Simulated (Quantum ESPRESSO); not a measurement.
# Li 2p states at the surface of Li

A free-standing slab of Li with (110) faces, 6 atomic layers thick. A PBEsol calculation by Quantum ESPRESSO (a plane-wave cutoff of 544 eV and 20 × 20 × 1 k-points). Curves are smoothed (Gaussian, σ = 0.15 eV).

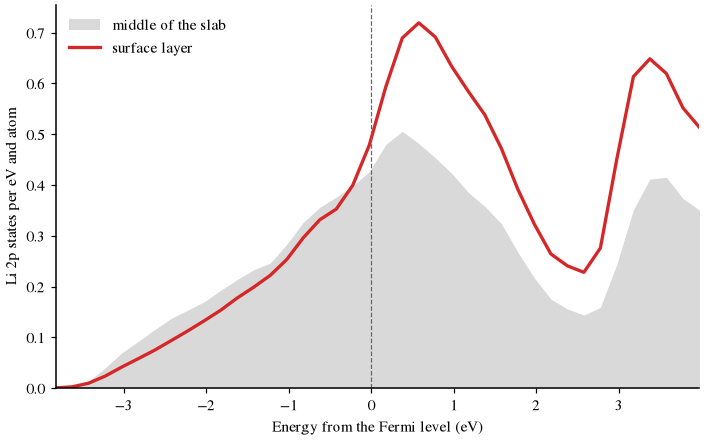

In the range drawn the filled Li 2p states of a surface atom lie at −1.07 eV on average, those of an atom in the middle of the slab at −1.18 eV. At the Fermi level the surface atom has 0.49 Li 2p states per eV, the inner one 0.43.

So thin a slab has no true bulk in its middle.

Measured cost of this study's runs, whether or not they are used above (PBEsol, Li, 6 atoms, k-mesh 20×20×1, cutoff 544.2 eV), all on 4 MPI ranks of AMD EPYC 7R43 (Zen 3), shared host:

| program | run | wall time |
| --- | --- | --- |
| Quantum ESPRESSO's pw.x | SCF | 2 min |
| Quantum ESPRESSO's projwfc.x | projections | 3.3 s |

Each time is that of one step. Some steps read the files of earlier runs, which need not all be listed here.

[This study's Quantum ESPRESSO runs used version 7.5.]
